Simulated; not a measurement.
# Geometry relaxation of Ti$_{8}$O$_{19}$ (part 1 of 3)

System: Ti$_{8}$O$_{19}$ (slab, 27 atoms in the cell).
Method: DFT PBE+D3(BJ), scalar-relativistic, plane waves, PAW, no spin polarisation.

The structure derives from an entry of the Crystallography Open Database. The input holds or restrains some coordinates. It belongs to a series of runs on one base structure; here: 1 O3 a cell, donor, over a top O site. Figures and captions count atoms from 1; the log counts them from 0 in places.

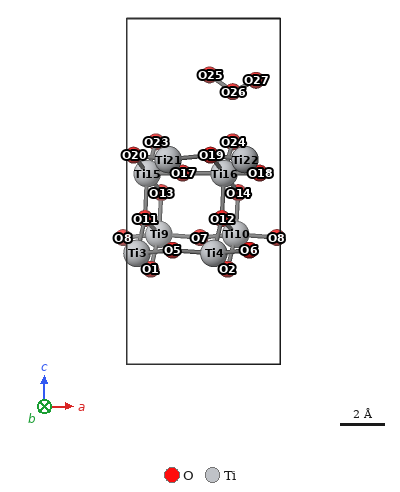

The structure as given in the input (ball-and-stick view of the cell of the calculation, with the vacuum cut short, along the b axis; atoms are numbered from 1 in the order of the input). An atom can appear more than once, as a periodic image.

### Summary

| quantity | value |
| --- | --- |
| outcome | converged under the restraints of the input |
| electrons treated | 210 |
| free energy | −30803.7848 eV |
| vacuum level above the Fermi level, top face | 6.29 eV |
| vacuum level above the Fermi level, bottom face | 6.64 eV |
| Fermi energy | −2.133 eV |
| gap on the k-point mesh | 0.19 eV |
| final volume | 960.73 Å³ |
| vacuum level above the Fermi level (upper face) | 6.29 eV |
| largest force (length of the vector) at the end, held atoms and coordinates included | 4.572 eV/Å |
| hardware | 8 threads of Arm Neoverse V2, 24 GiB of memory available, shared host |
| wall time | 5.6 min (CPU time 43 min) |
| peak memory | 2.2 GiB |

### Input file
```yaml
crystal:
  lattice:
    - [7.5747420773, 0.0, 0.0]
    - [-1.8936855193, 5.1466543491, 0.0]
    - [0.0, 0.0, 24.6438571424]
  atoms:
    - { symbol: O, position: [0.1576574046, 0.6306296184, 0.324624508] }
    - { symbol: O, position: [0.6576574046, 0.6306296184, 0.324624508] }
    - { symbol: Ti, position: [0.0676917461, 0.2707669845, 0.3543633578] }
    - { symbol: Ti, position: [0.5676917461, 0.2707669845, 0.3543633578] }
    - { symbol: O, position: [0.2995803411, 0.1983213645, 0.360350224] }
    - { symbol: O, position: [0.7995803411, 0.1983213645, 0.360350224] }
    - { symbol: O, position: [0.4777260877, 0.9109043507, 0.3841022077] }
    - { symbol: O, position: [0.9777260877, 0.9109043507, 0.3841022077] }
    - { symbol: Ti, position: [0.2096146827, 0.8384587307, 0.3900890738] }
    - { symbol: Ti, position: [0.7096146827, 0.8384587307, 0.3900890738] }
    - { symbol: O, position: [0.1196490242, 0.4785960968, 0.4198279237] }
    - { symbol: O, position: [0.6196490242, 0.4785960968, 0.4198279237] }
    - { symbol: O, position: [0.2261951129, 0.9046788724, 0.4684591293] }
    - { symbol: O, position: [0.7261951129, 0.9046788724, 0.4684591293] }
    - { symbol: Ti, position: [0.1342668658, 0.5370975052, 0.5043334132] }
    - { symbol: Ti, position: [0.6342668658, 0.5370975052, 0.5043334132] }
    - { symbol: O, position: [0.3657395715, 0.4629664891, 0.5050824578] }
    - { symbol: O, position: [0.8657395715, 0.4629664891, 0.5050824578] }
    - { symbol: O, position: [0.5460106879, 0.1840282084, 0.5387917161] }
    - { symbol: O, position: [0.0460106879, 0.1840282084, 0.5387917161] }
    - { symbol: Ti, position: [0.2699402717, 0.0797012925, 0.5306067444] }
    - { symbol: Ti, position: [0.7699402717, 0.0797012925, 0.5306067444] }
    - { symbol: O, position: [0.1908872992, 0.7636403143, 0.5637883948] }
    - { symbol: O, position: [0.6908872992, 0.7636403143, 0.5637883948] }
    - { symbol: O, position: [0.5397332587, 0.7471143697, 0.6894180794] }
    - { symbol: O, position: [0.6908872992, 0.7636403143, 0.6579295022] }
    - { symbol: O, position: [0.8420413397, 0.780166259, 0.6792654479] }
basis:
  ecutwfc: 420
kpoints:
  mp_grid: { grid: [2, 3, 1] }
hamiltonian:
  xc: pbe
  dispersion: d3bj
scf:
  occupations: { method: gaussian, width: 0.05 }
output:
  forces: true
  eigenvalues: true
relax:
  adjacent_minimum: "off"
  f_tol: 0.04
  max_steps: 100
  constraints: [{ sites: [0, 1, 2, 3, 4, 5, 6, 7, 8, 9, 10, 11] }]
efield:
  axis: 3
  dipole_correction: true
  ramp_width: 0.04
```

Run as:
```bash
dft run input.yaml --threads 8 --pin off --max-ram 20480MiB --backend cpu --events-out ev --progress --plain --runs-dir out
```

### Output
```
Engine: dft, aarch64-unknown-linux-gnu
Pseudopotentials: kind: paw
Pseudopotential: O, paw, valence charge 6, recommended cutoff 420 eV (normal), O.paw
Pseudopotential: Ti, paw, valence charge 12, recommended cutoff 420 eV (normal), Ti.paw
Functional definition: PBE
  parameter kappa = 0.804
  parameter beta = 0.06672455060314922
  exchange = pbe_x(kappa = kappa, mu = beta*pi^2/3)
  correlation = pbe_c(beta = beta)
Crystal: 27 atoms, lattice volume = 960.730 Å³
Basis set: ecut = 420 eV, 18767 PW (Γ), exchange–correlation on 108×80×360 points (8 copies of the dense FFT grid, shifted against one another)
Bands: 132, of which v1, the nominal top of the filled ones, is band 105 counted from 1 (104 counted from 0)
Symmetry: 1 space group operations
Space group: P1 (ITA 1), of the structure as read, at distance tolerance 9.9e-5 Å
k-points: 4 of 6 (time reversal used)
Non-local potential: O, projectors of the file, l = 0: 2, l = 1: 2, l = 2: 1
Non-local potential: Ti, projectors of the file, l = 0: 3, l = 1: 2, l = 2: 3, l = 3: 1
PAW form: soft (Blöchl's): semilocal exchange-correlation on the pseudo side does not see the compensation charge
PAW one-centre angular grid: O, 110 points (default); XC on 64 Gauss nodes
PAW one-centre angular grid: Ti, 590 points (default); XC on 64 Gauss nodes
Initial density: superposition of atomic densities (neutral atoms: chi_scale 0, normalization atom), corrected by the library's trained network
Initial wavefunctions: pseudopotential atomic-orbital guess
Functional: x = pbe(κ = 0.804, μ = 0.2195149727645171), c = pbe(β = 0.06672455060314922)
SCF iter   1: F=—  HF=-30803.175954 eV  |F-HF|=—  |Δ(HF+E_count)|=         —  Δρ=9.32e-3  dr2=5.82e-1  ethr=1.77e-3  p=-0.091 e·Å  D=-1.71e-2 V/Å  ΔV_dip=0.42 eV  dr2_dipole=1.50e-2  V_vac-E_F(+/−)=6.57/6.15 eV  ⟨swp⟩=5.0  Hψ=1945  notcnv=0  defer=48
efield: sawtooth ramp at fractional position 0.9870 (placed from the atoms, in the widest stretch of the axis that holds none; the zero of the levels goes with the place), width 0.0400; the density the first Hamiltonian is built on has a dipole p = -0.091 e·Å; the dipole correction subtracts the counter field D = -1.71e-2 V/Å, which shifts the + side's vacuum level by +0.42 eV against the − side's; the planar-averaged density in the ramp window peaks in size at 4.4e-6 e/Å³
preconditioner: auto → Resta (q_TF=auto, 2.118 Å⁻¹)  ε∞=3.3  [insulator: Δε(μ)=1.134 eV  Ē_g=9.495 eV  σ=0.050 eV  W_gap=1.00  n_scr=152 (ndim 8)  ℏωp=14.4 eV  f_vac=0.642  D(μ)=0.00/eV (n_scr^D=0)  ε∞_Penn≈3.3  vacuum switching on, ρ_ref=6.5e-3 e/Å³]
SCF iter   2: F=—  HF=-30803.195006 eV  |F-HF|=—  |Δ(HF+E_count)|=   1.91e-2  Δρ=1.09e-2  dr2=1.09e0  ethr=2.77e-4  p=-0.190 e·Å  D=-3.59e-2 V/Å  ΔV_dip=0.88 eV  dr2_dipole=1.09e-2  V_vac-E_F(+/−)=7.00/6.11 eV  ⟨swp⟩=3.0  Hψ=932  notcnv=0  defer=81
SCF iter   3: F=—  HF=-30803.093323 eV  |F-HF|=—  |Δ(HF+E_count)|=   1.02e-1  Δρ=4.42e-3  dr2=1.49e-1  ethr=2.77e-4  p=-0.152 e·Å  D=-2.85e-2 V/Å  ΔV_dip=0.70 eV  dr2_dipole=1.41e-4  V_vac-E_F(+/−)=6.87/6.17 eV  ⟨swp⟩=3.0  Hψ=770  notcnv=0  defer=81
SCF iter   4: F=—  HF=-30803.077985 eV  |F-HF|=—  |Δ(HF+E_count)|=   1.53e-2  Δρ=2.07e-3  dr2=1.49e-2  ethr=7.09e-5  p=-0.157 e·Å  D=-2.95e-2 V/Å  ΔV_dip=0.73 eV  dr2_dipole=8.01e-5  V_vac-E_F(+/−)=6.92/6.19 eV  ⟨swp⟩=2.0  Hψ=832  notcnv=0  defer=58
SCF iter   5: F=—  HF=-30803.075978 eV  |F-HF|=—  |Δ(HF+E_count)|=   2.01e-3  Δρ=5.50e-4  dr2=2.39e-3  ethr=7.09e-6  p=-0.167 e·Å  D=-3.15e-2 V/Å  ΔV_dip=0.78 eV  dr2_dipole=6.15e-5  V_vac-E_F(+/−)=7.00/6.23 eV  ⟨swp⟩=2.0  Hψ=739  notcnv=0  defer=58
SCF iter   6: F=—  HF=-30803.075808 eV  |F-HF|=—  |Δ(HF+E_count)|=   1.70e-4  Δρ=2.10e-4  dr2=3.44e-4  ethr=1.14e-6  p=-0.167 e·Å  D=-3.15e-2 V/Å  ΔV_dip=0.78 eV  dr2_dipole=3.89e-6  V_vac-E_F(+/−)=7.01/6.24 eV  ⟨swp⟩=2.0  Hψ=739  notcnv=0  defer=58
SCF iter   7: F=—  HF=-30803.075832 eV  |F-HF|=—  |Δ(HF+E_count)|=   2.42e-5  Δρ=9.57e-5  dr2=9.21e-5  ethr=1.64e-7  p=-0.166 e·Å  D=-3.12e-2 V/Å  ΔV_dip=0.77 eV  dr2_dipole=3.23e-7  V_vac-E_F(+/−)=7.01/6.24 eV  ⟨swp⟩=2.0  Hψ=739  notcnv=0  defer=58
SCF iter   8: F=-30803.075824 eV  HF=-30803.075841 eV  |F-HF|=1.69e-5  |Δ(HF+E_count)|=   9.14e-6  Δρ=5.26e-5  dr2=2.77e-5  ethr=1.90e-8  p=-0.165 e·Å  D=-3.11e-2 V/Å  ΔV_dip=0.77 eV  dr2_dipole=1.18e-7  V_vac-E_F(+/−)=7.01/6.25 eV  ⟨swp⟩=12.0  Hψ=2451  notcnv=0
SCF 1 converged in 8 iterations: F = -30803.075824 eV  dr2 = 2.77e-5
  greatest PAW one-centre occupation: 0.999 electrons in one spin orbital (limit 2), on the Ti atom at site 9 (counted from 0), in its partial waves of l = 0
relax step   1: F+E_penalty+E_count = -30803.07582450 eV  Δ(F+E_penalty+E_count) = +0.000e0 eV  max|allowed force component| = 2.276e0 eV/Å  Δτ_max = 0.0000 Å  (8 SCF iters, dr2 threshold 4.00e-5 eV, accepted)
Initial density: handed on by an earlier stage of this run
Initial wavefunctions: those handed on with the density
iter 1 solved again at ethr=5.07e-4 eV; its pass at ethr=3.10e-3 eV (dr2=1.06e0 eV) is discarded
SCF iter   1: F=—  HF=-30803.361542 eV  |F-HF|=—  |Δ(HF+E_count)|=         —  Δρ=2.19e-2  dr2=1.08e0  ethr=5.07e-4  p=-0.165 e·Å  D=-3.11e-2 V/Å  ΔV_dip=0.77 eV  dr2_dipole=8.91e-4  V_vac-E_F(+/−)=6.99/6.22 eV  ⟨swp⟩=1.0  Hψ=1746  notcnv=0  defer=25
efield: sawtooth ramp at fractional position 0.9870 (handed on by an earlier solve), width 0.0400; the density the first Hamiltonian is built on has a dipole p = -0.165 e·Å; the dipole correction subtracts the counter field D = -3.11e-2 V/Å, which shifts the + side's vacuum level by +0.77 eV against the − side's; the planar-averaged density in the ramp window peaks in size at 5.3e-6 e/Å³
preconditioner: auto → Resta (q_TF=auto, 2.118 Å⁻¹)  ε∞=3.3  [insulator: Δε(μ)=1.015 eV  Ē_g=9.502 eV  σ=0.050 eV  W_gap=1.00  n_scr=152 (ndim 8)  ℏωp=14.4 eV  f_vac=0.642  D(μ)=0.00/eV (n_scr^D=0)  ε∞_Penn≈3.3  vacuum switching on, ρ_ref=6.5e-3 e/Å³]
SCF iter   2: F=—  HF=-30803.350005 eV  |F-HF|=—  |Δ(HF+E_count)|=   1.15e-2  Δρ=1.26e-2  dr2=8.46e-1  ethr=5.07e-4  p=-0.130 e·Å  D=-2.45e-2 V/Å  ΔV_dip=0.60 eV  dr2_dipole=2.94e-3  V_vac-E_F(+/−)=6.84/6.23 eV  ⟨swp⟩=3.0  Hψ=963  notcnv=0  defer=25
SCF iter   3: F=—  HF=-30803.335552 eV  |F-HF|=—  |Δ(HF+E_count)|=   1.45e-2  Δρ=1.06e-2  dr2=7.80e-1  ethr=4.03e-4  p=-0.171 e·Å  D=-3.22e-2 V/Å  ΔV_dip=0.79 eV  dr2_dipole=6.75e-4  V_vac-E_F(+/−)=7.00/6.20 eV  ⟨swp⟩=3.0  Hψ=905  notcnv=0  defer=31
SCF iter   4: F=—  HF=-30803.279336 eV  |F-HF|=—  |Δ(HF+E_count)|=   5.62e-2  Δρ=4.08e-3  dr2=5.91e-2  ethr=3.71e-4  p=-0.169 e·Å  D=-3.17e-2 V/Å  ΔV_dip=0.78 eV  dr2_dipole=1.79e-5  V_vac-E_F(+/−)=7.00/6.22 eV  ⟨swp⟩=2.0  Hψ=739  notcnv=0  defer=34
SCF iter   5: F=—  HF=-30803.277769 eV  |F-HF|=—  |Δ(HF+E_count)|=   1.57e-3  Δρ=1.28e-3  dr2=4.15e-3  ethr=2.82e-5  p=-0.168 e·Å  D=-3.17e-2 V/Å  ΔV_dip=0.78 eV  dr2_dipole=2.86e-6  V_vac-E_F(+/−)=7.00/6.22 eV  ⟨swp⟩=2.0  Hψ=864  notcnv=0  defer=53
SCF iter   6: F=—  HF=-30803.278731 eV  |F-HF|=—  |Δ(HF+E_count)|=   9.63e-4  Δρ=2.89e-4  dr2=6.06e-4  ethr=1.98e-6  p=-0.167 e·Å  D=-3.14e-2 V/Å  ΔV_dip=0.77 eV  dr2_dipole=5.61e-6  V_vac-E_F(+/−)=7.00/6.23 eV  ⟨swp⟩=2.0  Hψ=804  notcnv=0  defer=51
SCF iter   7: F=-30803.278671 eV  HF=-30803.278689 eV  |F-HF|=1.73e-5  |Δ(HF+E_count)|=   4.26e-5  Δρ=7.45e-5  dr2=4.13e-5  ethr=4.76e-8  p=-0.166 e·Å  D=-3.13e-2 V/Å  ΔV_dip=0.77 eV  dr2_dipole=5.66e-8  V_vac-E_F(+/−)=7.00/6.23 eV  ⟨swp⟩=9.8  Hψ=2731  notcnv=0
SCF 2 converged in 7 iterations: F = -30803.278671 eV  dr2 = 4.13e-5
relax step   2: F+E_penalty+E_count = -30803.27867125 eV  Δ(F+E_penalty+E_count) = -2.028e-1 eV  max|allowed force component| = 1.788e0 eV/Å  Δτ_max = 0.1974 Å  (7 SCF iters, dr2 threshold 1.00e-4 eV, accepted)
[... from here on the SCF iterations and repeated set-up lines of each step are left out, up to the last step ...]
SCF 3 converged in 7 iterations: F = -30803.373411 eV  dr2 = 4.98e-5
relax step   3: F+E_penalty+E_count = -30803.37341066 eV  Δ(F+E_penalty+E_count) = -9.474e-2 eV  max|allowed force component| = 1.032e0 eV/Å  Δτ_max = 0.1919 Å  (7 SCF iters, dr2 threshold 1.00e-4 eV, accepted)
SCF 4 converged in 7 iterations: F = -30803.421074 eV  dr2 = 3.81e-5
relax step   4: F+E_penalty+E_count = -30803.42107370 eV  Δ(F+E_penalty+E_count) = -4.766e-2 eV  max|allowed force component| = 6.000e-1 eV/Å  Δτ_max = 0.2000 Å  (7 SCF iters, dr2 threshold 1.00e-4 eV, accepted)
SCF 5 converged in 8 iterations: F = -30803.455728 eV  dr2 = 7.20e-5
relax step   5: F+E_penalty+E_count = -30803.45572844 eV  Δ(F+E_penalty+E_count) = -3.465e-2 eV  max|allowed force component| = 1.530e-1 eV/Å  Δτ_max = 0.2000 Å  (8 SCF iters, dr2 threshold 1.00e-4 eV, accepted)
SCF 6 converged in 12 iterations: F = -30803.467669 eV  dr2 = 1.77e-8
relax step   6: F+E_penalty+E_count = -30803.46766863 eV  Δ(F+E_penalty+E_count) = -1.194e-2 eV  max|allowed force component| = 1.049e-1 eV/Å  Δτ_max = 0.2000 Å  (12 SCF iters, accepted)
SCF 7 converged in 11 iterations: F = -30803.474996 eV  dr2 = 3.33e-8
relax step   7: F+E_penalty+E_count = -30803.47499551 eV  Δ(F+E_penalty+E_count) = -7.327e-3 eV  max|allowed force component| = 2.271e-1 eV/Å  Δτ_max = 0.2000 Å  (11 SCF iters, accepted)
SCF 8 converged in 8 iterations: F = -30803.484947 eV  dr2 = 2.62e-6
relax step   8: F+E_penalty+E_count = -30803.48494730 eV  Δ(F+E_penalty+E_count) = -9.952e-3 eV  max|allowed force component| = 3.361e-2 eV/Å  Δτ_max = 0.2000 Å  (8 SCF iters, dr2 threshold 2.43e-5 eV, accepted)
SCF 9 converged in 5 iterations: F = -30803.484948 eV  dr2 = 2.19e-8
relax step   9: F+E_penalty+E_count = -30803.48494783 eV  Δ(F+E_penalty+E_count) = -5.281e-7 eV  max|allowed force component| = 3.351e-2 eV/Å  Δτ_max = 0.0000 Å  (5 SCF iters, accepted)
SCF 10 converged in 12 iterations: F = -30803.427034 eV  dr2 = 1.91e-8
relax step  10: F+E_penalty+E_count = -30803.42703421 eV  Δ(F+E_penalty+E_count) = +5.791e-2 eV  max|allowed force component| = 2.062e0 eV/Å  Δτ_max = 0.1933 Å  (12 SCF iters, rejected (line search))
SCF 11 converged in 11 iterations: F = -30803.488903 eV  dr2 = 1.33e-8
relax step  11: F+E_penalty+E_count = -30803.48890299 eV  Δ(F+E_penalty+E_count) = -3.955e-3 eV  max|allowed force component| = 5.924e-2 eV/Å  Δτ_max = 0.0952 Å  (11 SCF iters, accepted)
SCF 12 converged in 8 iterations: F = -30803.494460 eV  dr2 = 1.06e-6
relax step  12: F+E_penalty+E_count = -30803.49445987 eV  Δ(F+E_penalty+E_count) = -5.557e-3 eV  max|allowed force component| = 1.607e-1 eV/Å  Δτ_max = 0.0996 Å  (8 SCF iters, dr2 threshold 3.49e-6 eV, accepted)
SCF 13 converged in 8 iterations: F = -30803.494783 eV  dr2 = 4.06e-6
relax step  13: F+E_penalty+E_count = -30803.49478314 eV  Δ(F+E_penalty+E_count) = -3.233e-4 eV  max|allowed force component| = 6.588e-1 eV/Å  Δτ_max = 0.1477 Å  (8 SCF iters, dr2 threshold 2.58e-5 eV, accepted)
SCF 14 converged in 7 iterations: F = -30803.512670 eV  dr2 = 3.47e-5
relax step  14: F+E_penalty+E_count = -30803.51267029 eV  Δ(F+E_penalty+E_count) = -1.789e-2 eV  max|allowed force component| = 2.333e-1 eV/Å  Δτ_max = 0.2000 Å  (7 SCF iters, dr2 threshold 1.00e-4 eV, accepted)
SCF 15 converged in 8 iterations: F = -30803.523782 eV  dr2 = 2.49e-6
relax step  15: F+E_penalty+E_count = -30803.52378247 eV  Δ(F+E_penalty+E_count) = -1.111e-2 eV  max|allowed force component| = 1.133e-1 eV/Å  Δτ_max = 0.1926 Å  (8 SCF iters, dr2 threshold 6.83e-6 eV, accepted)
SCF 16 converged in 10 iterations: F = -30803.528546 eV  dr2 = 1.73e-7
relax step  16: F+E_penalty+E_count = -30803.52854558 eV  Δ(F+E_penalty+E_count) = -4.763e-3 eV  max|allowed force component| = 6.850e-1 eV/Å  Δτ_max = 0.1957 Å  (10 SCF iters, dr2 threshold 1.61e-6 eV, accepted)
SCF 17 converged in 7 iterations: F = -30803.548168 eV  dr2 = 3.50e-5
relax step  17: F+E_penalty+E_count = -30803.54816812 eV  Δ(F+E_penalty+E_count) = -1.962e-2 eV  max|allowed force component| = 3.809e-1 eV/Å  Δτ_max = 0.1930 Å  (7 SCF iters, dr2 threshold 1.00e-4 eV, accepted)
SCF 18 converged in 7 iterations: F = -30803.565169 eV  dr2 = 4.33e-5
relax step  18: F+E_penalty+E_count = -30803.56516889 eV  Δ(F+E_penalty+E_count) = -1.700e-2 eV  max|allowed force component| = 8.214e-2 eV/Å  Δτ_max = 0.1952 Å  (7 SCF iters, dr2 threshold 4.48e-5 eV, accepted)
SCF 19 converged in 11 iterations: F = -30803.579435 eV  dr2 = 7.07e-8
relax step  19: F+E_penalty+E_count = -30803.57943483 eV  Δ(F+E_penalty+E_count) = -1.427e-2 eV  max|allowed force component| = 1.371e-1 eV/Å  Δτ_max = 0.1901 Å  (11 SCF iters, accepted)
SCF 20 converged in 12 iterations: F = -30803.591842 eV  dr2 = 1.13e-8
relax step  20: F+E_penalty+E_count = -30803.59184225 eV  Δ(F+E_penalty+E_count) = -1.241e-2 eV  max|allowed force component| = 2.930e-1 eV/Å  Δτ_max = 0.1940 Å  (12 SCF iters, accepted)
SCF 21 converged in 7 iterations: F = -30803.603323 eV  dr2 = 4.88e-5
relax step  21: F+E_penalty+E_count = -30803.60332252 eV  Δ(F+E_penalty+E_count) = -1.148e-2 eV  max|allowed force component| = 4.686e-1 eV/Å  Δτ_max = 0.1946 Å  (7 SCF iters, dr2 threshold 8.59e-5 eV, accepted)
SCF 22 converged in 7 iterations: F = -30803.614283 eV  dr2 = 3.88e-5
relax step  22: F+E_penalty+E_count = -30803.61428294 eV  Δ(F+E_penalty+E_count) = -1.096e-2 eV  max|allowed force component| = 6.337e-1 eV/Å  Δτ_max = 0.1950 Å  (7 SCF iters, dr2 threshold 1.00e-4 eV, accepted)
SCF 23 converged in 7 iterations: F = -30803.639054 eV  dr2 = 4.56e-5
relax step  23: F+E_penalty+E_count = -30803.63905381 eV  Δ(F+E_penalty+E_count) = -2.477e-2 eV  max|allowed force component| = 2.204e-1 eV/Å  Δτ_max = 0.1977 Å  (7 SCF iters, dr2 threshold 1.00e-4 eV, accepted)
SCF 24 converged in 8 iterations: F = -30803.662471 eV  dr2 = 3.74e-6
```
